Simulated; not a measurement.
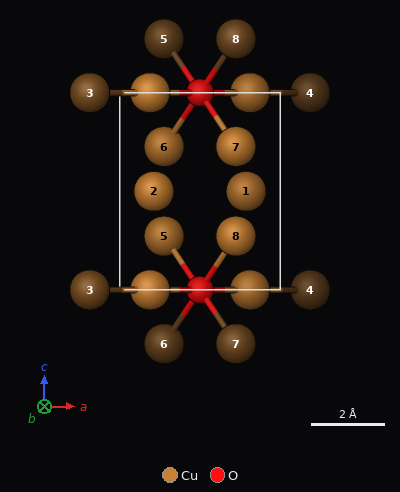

The structure (ball-and-stick view of the cell of the calculation, along the b axis; neighbours outside the cell are drawn fainter; atoms are numbered from 1 in the order of the input).

# Run report: Cu8O, single-point calculation (part 1 of 2)

System: Cu8O (Cmmm, 9 atoms in the cell).
Method: DFT PBEsol, scalar-relativistic, plane waves, PAW, spin-polarised.

The structure derives from a Materials Project entry. Figures and captions count atoms from 1; the log counts them from 0 in places.

**The input**
```yaml
crystal:
  lattice:
    - [3.087784, -3.15959, 0.0]
    - [3.087784, 3.15959, 0.0]
    - [0.0, 0.0, 5.436576]
  atoms:
    - { symbol: Cu, position: [0.78791, 0.78791, 0.5], spin: 1.0 }
    - { symbol: Cu, position: [0.21209, 0.21209, 0.5], spin: 1.0 }
    - { symbol: Cu, position: [0.811801, 0.811801, 0.0], spin: 1.0 }
    - { symbol: Cu, position: [0.188199, 0.188199, 0.0], spin: 1.0 }
    - { symbol: Cu, position: [0.275838, 0.724162, 0.272837], spin: 1.0 }
    - { symbol: Cu, position: [0.275838, 0.724162, 0.727163], spin: 1.0 }
    - { symbol: Cu, position: [0.724162, 0.275838, 0.727163], spin: 1.0 }
    - { symbol: Cu, position: [0.724162, 0.275838, 0.272837], spin: 1.0 }
    - { symbol: O, position: [0.5, 0.5, 0.0] }
basis:
  ecutwfc: 420
kpoints:
  mp_grid: { grid: [4, 4, 4] }
hamiltonian:
  xc: pbesol
scf:
  occupations: { method: gaussian, width: 0.1 }
  lower_state_search: "off"
output:
  forces: true
  stress: true
  eigenvalues: true
  populations: true
magnetization:
  spin_polarized: true
```

Run on 2 threads of Arm Neoverse V2, 24 GiB of memory available, shared host.

Launched with:
```bash
dft run input.yaml --threads 2 --pin off --max-ram 5120MiB --backend cpu --events-out ev --progress --plain --runs-dir out
```

**The program's output**
```
Engine: dft, aarch64-unknown-linux-gnu
Pseudopotentials: kind: paw
Pseudopotential: Cu, paw, valence charge 19, recommended cutoff 420 eV (normal), Cu.paw
Pseudopotential: O, paw, valence charge 6, recommended cutoff 420 eV (normal), O.paw
Functional definition: PBEsol
  exchange = pbesol_x
  correlation = pbesol_c
Crystal: 9 atoms, lattice volume = 106.080 Å³
Basis set: ecut = 420 eV, 2083 PW (Γ), exchange–correlation on 60×60×80 points (8 copies of the dense FFT grid, shifted against one another)
Bands: 100, of which v1, the nominal top of the filled ones, is band 79 counted from 1 (78 counted from 0)
Symmetry: 8 space group operations
Space group: Cmmm (ITA 65), of the structure as read, at distance tolerance 4.7e-5 Å
Magnetic group: BNS 65.481 (UNI 579), of the structure as read, at distance tolerance 4.7e-5 Å
k-points: 21 of 64
Non-local potential: Cu, projectors of the file, l = 0: 3, l = 1: 2, l = 2: 3, l = 3: 1
Non-local potential: O, projectors of the file, l = 0: 2, l = 1: 2, l = 2: 1
PAW form: soft (Blöchl's): semilocal exchange-correlation on the pseudo side does not see the compensation charge
PAW frozen core: Cu, regenerated for the run's functional, and the local potential with it (the file was generated under x = pbe(κ = 0.804, μ = 0.2195149727645171), c = pbe(β = 0.06672455060314922))
PAW frozen core: O, regenerated for the run's functional, and the local potential with it (the file was generated under x = pbe(κ = 0.804, μ = 0.2195149727645171), c = pbe(β = 0.06672455060314922))
PAW one-centre angular grid: Cu, 590 points (default); XC on 64 Gauss nodes
PAW one-centre angular grid: O, 110 points (default); XC on 64 Gauss nodes
Initial density: superposition of atomic densities (chi_scale 0.1, normalization cell, long waves kept (reshape's long-wave potential 0.25 eV rms))
Starting moments: Σ|m| = 8 μB on 8 of 9 sites
Initial wavefunctions: pseudopotential atomic-orbital guess
Functional: x = pbesol(κ = 0.804, μ = 0.12345679012345678), c = pbesol(β = 0.046)
SCF iter   1: F=—  HF=-53273.661149 eV  |F-HF|=—  |Δ(HF+E_count)|=         —  Δρ=1.90e-1 (↑1.90e-1 ↓7.83e-2)  dr2=4.28e1  dr2_m=1.15e1  M=1.153 μB ∫|m|=1.613 μB  β_m=0.30  ethr=3.10e-3  ⟨swp⟩=4.9  Hψ=12851  notcnv=0  defer=97
preconditioner: auto → Kerker (q_TF=auto, 2.916 Å⁻¹)  [metal: Δε(μ)=0.006 eV  Ē_g=11.037 eV  σ=0.100 eV  W_gap=0.04  n_scr=40 (ndim 8)  ℏωp=35.0 eV  f_vac=0.000  D(μ)=3.00/eV (n_scr^D=18)]
spin=Collinear: Kerker preconditioning applied to the charge; magnetization (m = ρ↑ − ρ↓) channel mixes plain (no charge-response kernel on spin).
SCF iter   2: F=—  HF=-53269.888533 eV  |F-HF|=—  |Δ(HF+E_count)|=    3.77e0  Δρ=1.06e-1 (↑1.06e-1 ↓7.68e-2)  dr2=8.34e0  dr2_m=7.28e0  M=0.593 μB ∫|m|=1.054 μB  β_m=0.30  ethr=3.10e-3  ⟨swp⟩=2.9  Hψ=7849  notcnv=0  defer=598
SCF iter   3: F=—  HF=-53269.252203 eV  |F-HF|=—  |Δ(HF+E_count)|=   6.36e-1  Δρ=8.17e-2 (↑8.17e-2 ↓5.46e-2)  dr2=5.33e0  dr2_m=4.01e0  M=0.431 μB ∫|m|=0.861 μB  β_m=0.30  ethr=3.10e-3  ⟨swp⟩=2.0  Hψ=5511  notcnv=0  defer=600
SCF iter   4: F=—  HF=-53268.802692 eV  |F-HF|=—  |Δ(HF+E_count)|=   4.50e-1  Δρ=5.49e-2 (↑5.49e-2 ↓4.38e-2)  dr2=1.95e0  dr2_m=2.20e0  M=0.383 μB ∫|m|=0.677 μB  β_m=0.30  ethr=3.10e-3  ⟨swp⟩=2.0  Hψ=4616  notcnv=0  defer=608
SCF iter   5: F=—  HF=-53268.302512 eV  |F-HF|=—  |Δ(HF+E_count)|=   5.00e-1  Δρ=5.09e-2 (↑2.52e-2 ↓5.09e-2)  dr2=6.37e-1  dr2_m=1.32e0  M=0.233 μB ∫|m|=0.483 μB  β_m=0.30  ethr=1.23e-3  ⟨swp⟩=2.3  Hψ=6341  notcnv=0  defer=604
SCF iter   6: F=—  HF=-53268.438774 eV  |F-HF|=—  |Δ(HF+E_count)|=   1.36e-1  Δρ=3.93e-2 (↑1.74e-2 ↓3.93e-2)  dr2=4.27e-1  dr2_m=7.41e-1  M=0.169 μB ∫|m|=0.377 μB  β_m=0.30  ethr=4.03e-4  ⟨swp⟩=2.0  Hψ=4695  notcnv=0  defer=611
SCF iter   7: F=—  HF=-53268.492631 eV  |F-HF|=—  |Δ(HF+E_count)|=   5.39e-2  Δρ=2.91e-2 (↑1.34e-2 ↓2.91e-2)  dr2=2.39e-1  dr2_m=4.15e-1  M=0.127 μB ∫|m|=0.297 μB  β_m=0.30  ethr=2.70e-4  ⟨swp⟩=1.0  Hψ=3586  notcnv=0  defer=611
SCF iter   8: F=—  HF=-53268.439138 eV  |F-HF|=—  |Δ(HF+E_count)|=   5.35e-2  Δρ=1.81e-2 (↑1.81e-2 ↓1.31e-2)  dr2=2.27e-2  dr2_m=2.32e-1  M=0.098 μB ∫|m|=0.236 μB  β_m=0.30  ethr=1.51e-4  ⟨swp⟩=2.0  Hψ=5488  notcnv=0  defer=611
Mixer restart at iter 8: flushing history
spin-set hold released at iteration 8 (site moments contracting): the magnetisation degrees of freedom join the quasi-Newton model from the next iteration; the mixer history was flushed
SCF iter   9: F=—  HF=-53268.474851 eV  |F-HF|=—  |Δ(HF+E_count)|=   3.57e-2  Δρ=1.39e-2 (↑1.39e-2 ↓9.58e-3)  dr2=1.34e-2  dr2_m=1.32e-1  M=0.074 μB ∫|m|=0.186 μB  β_m=0.65  ethr=1.44e-5  ⟨swp⟩=2.0  Hψ=5384  notcnv=0  defer=611
SCF iter  10: F=—  HF=-53268.529878 eV  |F-HF|=—  |Δ(HF+E_count)|=   5.50e-2  Δρ=4.94e-3 (↑4.94e-3 ↓4.57e-3)  dr2=6.91e-2  dr2_m=1.28e-4  M=-0.001 μB ∫|m|=0.019 μB  β_m=0.52  ethr=8.48e-6  ⟨swp⟩=2.0  Hψ=7384  notcnv=0  defer=613
SCF iter  11: F=—  HF=-53268.518488 eV  |F-HF|=—  |Δ(HF+E_count)|=   1.14e-2  Δρ=1.03e-3 (↑8.90e-4 ↓1.03e-3)  dr2=2.74e-3  dr2_m=5.17e-5  M=-0.004 μB ∫|m|=0.013 μB  β_m=0.64  ethr=8.48e-6  ⟨swp⟩=2.0  Hψ=7686  notcnv=0  defer=616
SCF iter  12: F=—  HF=-53268.517992 eV  |F-HF|=—  |Δ(HF+E_count)|=   4.96e-4  Δρ=7.30e-4 (↑6.56e-4 ↓7.30e-4)  dr2=9.52e-4  dr2_m=5.24e-6  M=-0.001 μB ∫|m|=0.006 μB  β_m=0.59  ethr=1.74e-6  ⟨swp⟩=2.0  Hψ=5804  notcnv=0  defer=616
SCF iter  13: F=—  HF=-53268.518074 eV  |F-HF|=—  |Δ(HF+E_count)|=   8.16e-5  Δρ=2.58e-4 (↑2.40e-4 ↓2.58e-4)  dr2=1.78e-4  dr2_m=6.34e-6  M=-0.000 μB ∫|m|=0.005 μB  β_m=0.67  ethr=6.03e-7  ⟨swp⟩=2.1  Hψ=6579  notcnv=0  defer=616
SCF iter  14: F=—  HF=-53268.518188 eV  |F-HF|=—  |Δ(HF+E_count)|=   1.14e-4  Δρ=3.23e-4 (↑2.27e-4 ↓3.23e-4)  dr2=2.17e-4  dr2_m=3.08e-6  M=-0.000 μB ∫|m|=0.003 μB  β_m=0.83  ethr=1.13e-7  ⟨swp⟩=2.0  Hψ=5640  notcnv=0  defer=616
SCF iter  15: F=—  HF=-53268.518205 eV  |F-HF|=—  |Δ(HF+E_count)|=   1.68e-5  Δρ=1.29e-4 (↑1.09e-4 ↓1.29e-4)  dr2=4.72e-5  dr2_m=3.84e-7  M=-0.000 μB ∫|m|=0.001 μB  β_m=0.70  ethr=1.13e-7  ⟨swp⟩=2.0  Hψ=5493  notcnv=0  defer=616
SCF iter  16: F=—  HF=-53268.518170 eV  |F-HF|=—  |Δ(HF+E_count)|=   3.45e-5  Δρ=4.17e-5 (↑4.14e-5 ↓4.17e-5)  dr2=1.17e-5  dr2_m=6.69e-9  M=-0.000 μB ∫|m|=0.000 μB  β_m=0.85  ethr=2.99e-8  ⟨swp⟩=2.0  Hψ=5383  notcnv=0  defer=616
SCF iter  17: F=—  HF=-53268.518171 eV  |F-HF|=—  |Δ(HF+E_count)|=   9.10e-7  Δρ=6.96e-5 (↑6.96e-5 ↓6.91e-5)  dr2=1.37e-5  dr2_m=7.43e-9  M=0.000 μB ∫|m|=0.000 μB  β_m=0.55  ethr=7.43e-9  ⟨swp⟩=2.0  Hψ=5437  notcnv=0  defer=616
SCF iter  18: F=—  HF=-53268.518169 eV  |F-HF|=—  |Δ(HF+E_count)|=   2.28e-6  Δρ=1.53e-5 (↑1.39e-5 ↓1.53e-5)  dr2=8.56e-7  dr2_m=7.63e-8  M=-0.000 μB ∫|m|=0.000 μB  β_m=0.64  ethr=7.43e-9  ⟨swp⟩=2.0  Hψ=5295  notcnv=0  defer=616
SCF iter  19: F=—  HF=-53268.518169 eV  |F-HF|=—  |Δ(HF+E_count)|=   1.17e-7  Δρ=9.65e-6 (↑6.64e-6 ↓9.65e-6)  dr2=2.37e-7  dr2_m=2.60e-8  M=-0.000 μB ∫|m|=0.000 μB  β_m=0.79  ethr=5.42e-10  ⟨swp⟩=2.2  Hψ=5017  notcnv=0  defer=616
SCF iter  20: F=—  HF=-53268.518169 eV  |F-HF|=—  |Δ(HF+E_count)|=   3.81e-9  Δρ=7.20e-6 (↑7.20e-6 ↓6.28e-6)  dr2=1.30e-7  dr2_m=1.44e-9  M=0.000 μB ∫|m|=0.000 μB  β_m=0.60  ethr=6.33e-11  ⟨swp⟩=9.8  Hψ=19444  notcnv=0
SCF iter  21: F=-53268.518169 eV  HF=-53268.518169 eV  |F-HF|=1.01e-8  |Δ(HF+E_count)|=   2.02e-8  Δρ=1.68e-6 (↑1.68e-6 ↓1.46e-6)  dr2=7.74e-9  dr2_m=1.14e-10  M=0.000 μB ∫|m|=0.000 μB  ethr=6.33e-11  ⟨swp⟩=3.1  Hψ=10683  notcnv=0
WARN: the starting moments were not kept: the SCF closed with an absolute magnetisation of 2.2e-5 μB, where they sum to 8 μB in size (8 sites). That is at most 0.1 of that sum. Measured as dr2_m measures the in/out step, that magnetisation stands 4.4e-11 eV from none, at or under the dr2_threshold of 1.0e-7 eV: it is no larger than a step whose dr2_m would equal this threshold. The system may hold no moment; this SCF shows only that its start led to no more than that. To try another start: raise the starting moments (crystal.atoms[].spin, magnetization.per_species, magnetization.initial_magnetization, or on a non-collinear deck that types none of these the spinor_matrix: blocks that start its atoms; where the total moment is fixed, keep their sum and leave initial_magnetization as it is; typed ones take the place of any that the run laid by itself, positive ones on a crystal's lanthanoids without a Hubbard term where scf.initial_density.shell_occupations: [] is typed) or, if the notice of its spin-set hold's release reads "site moments contracting" or "site moments show no strong build", lengthen the hold (scf.mixing.spin_hold: { on: { confirm: 4 } }). Each may lead to a state that holds a moment. A second SCF, from the converged charge density, with the starting moments and any scf.initial_density.shell_occupations laid on it anew, would have followed, and was not run: the deck does not ask for one (magnetization.retry_lost_moments is false, the default). To let it run, set magnetization.retry_lost_moments: true and run the deck again, where that key's refused combinations let it; where memory then withholds it, that run's warning says so.
SCF 1 converged in 21 iterations: F = -53268.518169 eV  dr2 = 7.74e-9
  greatest PAW one-centre occupation: 1.000 electrons in one spin orbital (limit 2), on the Cu atom at site 7 (counted from 0), in its partial waves of l = 0
```

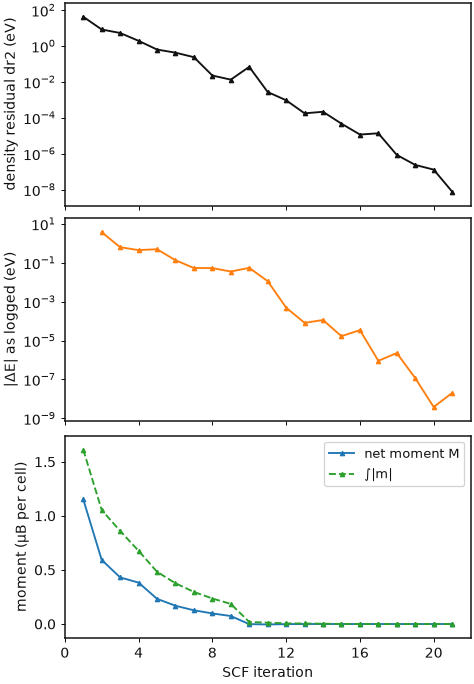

Convergence of the self-consistent field: density residual dr2, size of the energy change and magnetic moment against the SCF iteration. The residual comes down, with one marked jump up, by a factor of about 5, at step 10. The net moment goes from 1.2 to 0.0 μB per cell, and ∫|m| falls to zero.

```
SCF converged after 21 iterations
Magnetization: 0.0000 μB (79.0000 up, 79.0000 down)
Absolute magnetization: 0.0000 μB (∫|ρ↑−ρ↓|, with the PAW one-centre terms)
Spin contamination: 0.0000 ħ² per cell (⟨S²⟩ above its minimum at these occupations)
Per-site moments (μB) at R_I (Å): [(-1.2439367226826642e-7, 1.0336400839449276), (-1.243936722682661e-7, 1.0336400839449276), (-1.162296538378504e-6, 0.7942886646617999), (-1.1622965383785033e-6, 0.7942886646618), (-7.810069333376635e-7, 0.84604797496197), (-7.810069333499577e-7, 0.84604797496197), (-7.810069333499582e-7, 0.84604797496197), (-7.81006933337664e-7, 0.84604797496197), (-1.742903798279857e-6, 0.7942886646617999)]
Free energy (F): -53268.518169 eV
Harris-Foulkes:  -53268.518169 eV  (|F-HF|=1.01e-8)
Internal energy: -53268.504997 eV  (E = F + TS)
E sigma→0 (E₀):  -53268.511583 eV
Entropy (-TS):   -0.013172 eV (-1.464 meV/atom)
Fermi energy:    15.197047 eV
```

Run time: the PBEsol single point behind this (9 atoms in its input) needed 35 s of wall time on 2 threads of Arm Neoverse V2. The machine was shared, and the program was a development build.
